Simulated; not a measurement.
# The band structure of MoS₂

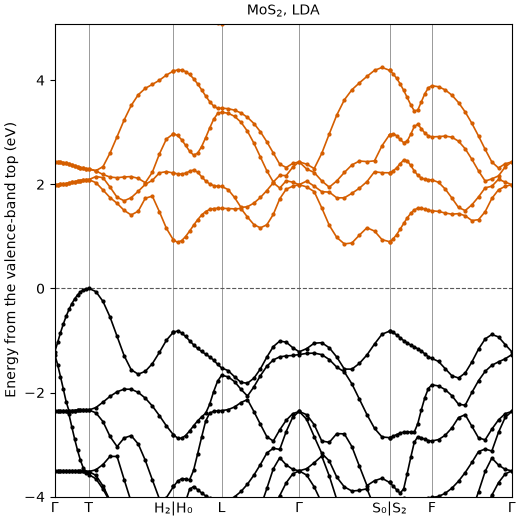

MoS₂ in the trigonal space group R3m, a = 3.160 Å and c = 18.450 Å. The bands below were computed with LDA (a plane-wave cutoff of 420 eV and 10 × 10 × 10 k-points). Dots are the computed points. Zero is the top of the valence band.

On the lines shown, the highest filled state is at T, the lowest empty one between S₀ and Γ (about 50 % of the way from S₀). The gap between them is 0.85 eV and indirect; the smallest vertical gap is 1.71 eV, between H₀ and L (about 8 % of the way from H₀). LDA as a rule gives too small a gap, so the measured one is probably larger. The run leaves out spin–orbit coupling, which splits some of these bands by up to a few tenths of an eV.

```
point  highest filled (eV)  lowest empty (eV)  difference (eV)
    Γ                −1.22               1.99             3.21
    T                 0.00               2.09             2.09
   H₂                −0.84               0.93             1.77
   H₀                −0.84               0.93             1.77
    L                −1.53               1.54             3.07
   S₀                −0.82               0.90             1.72
   S₂                −0.82               0.90             1.72
    F                −1.34               1.49             2.84
```

Run time: 39 s on 2 threads of Arm Neoverse V1, shared host (SCF, bands and DOS, LDA, MoS2, 3 atoms, k-mesh 10×10×10, cutoff 420 eV, dense mesh 18×18×18).
